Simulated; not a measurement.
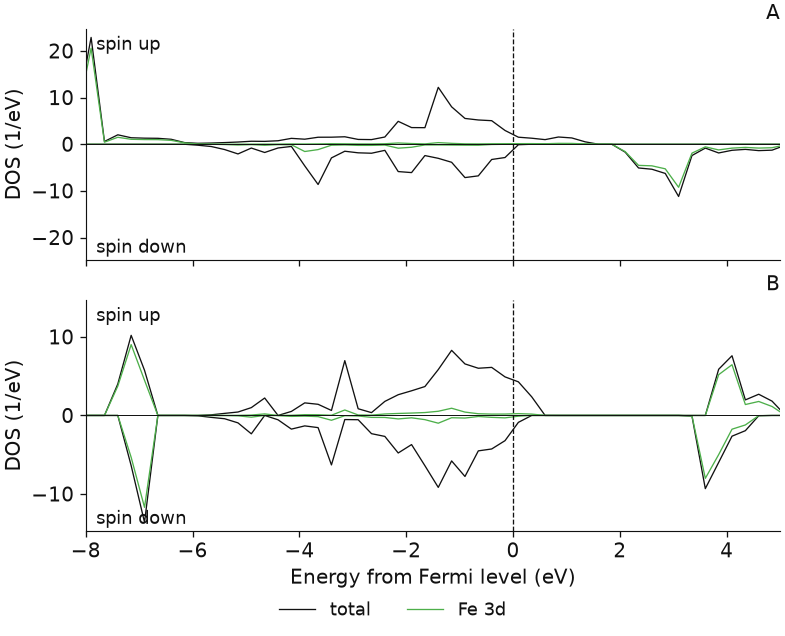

Spin-resolved densities of states of BaFeO₃, space group Pm-3m, 10 atoms in the cell, in two magnetic states on the same cell (spin down negative; each from its own Fermi level). Level of theory: DFT with r2SCAN, PAW plane waves, U = 5.41 eV, J = 0.86 eV on Fe d, spin-polarised, 5×5×5 k mesh, 500 eV cutoff, Fermi-Dirac smearing of 0.085 eV.

Q: Which panel is which state: ferromagnetic and ferrimagnetic?

A: A is ferromagnetic (net moment 8.3 μB, local moments 9.1 μB in all, metal); B is ferrimagnetic (net moment 1.3 μB, local moments 9.6 μB in all, metal). Unequal spin channels mark a net moment; equal ones mean that moments cancel or are absent.

Q: Which of these states is lowest in energy?

A: The ferromagnetic one; the ferrimagnetic state lies 43 meV an atom higher. Other orders weren't compared here.

Of two timed runs behind this (inputs of 10 atoms), the shorter took 69 s of wall time and the longer 3.6 min, on 2 threads (processor not recorded). The program was a development build.
